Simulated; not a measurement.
# Structure of AgI

AgI in the hexagonal space group P6₃mc, a = 4.686 Å and c = 7.662 Å. The picture shows the structure after relaxing cell and atoms with PBE.

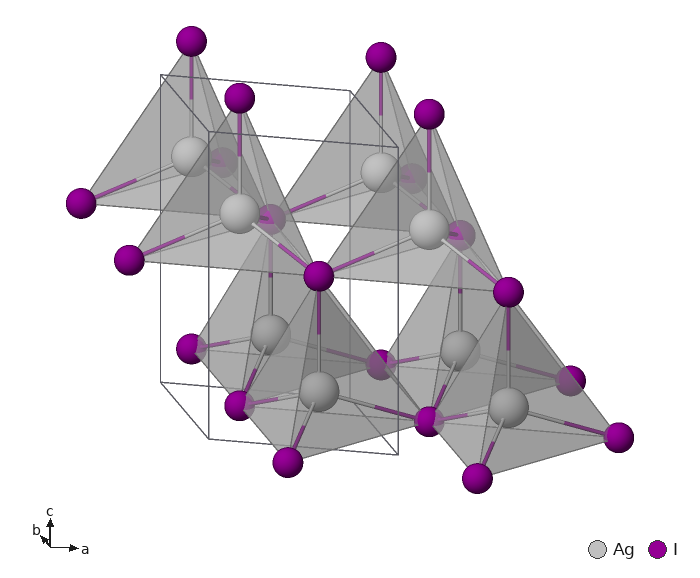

The Ag atoms sit inside the shaded polyhedra. Thin lines mark the conventional cell. Atoms beyond the cell are drawn where they complete the neighbours of those inside.

Around each Ag lie four I, at the corners of a regular tetrahedron, 2.87 Å away. The AgI₄ tetrahedra share corners with one another. Each I is bound to four Ag. Taken together, the bonds run through the whole crystal in three dimensions.

With 2 formula units in a cell of 145.7 Å³ the density is 5.35 g/cm³. The relaxed cell's volume is 5.9 % larger than the measured one.

Measured cost: 17 s on 4 threads of Arm Neoverse V2, shared host (cell relaxation, PBE, AgI, 4 atoms, k-mesh 7×7×4, cutoff 420 eV).
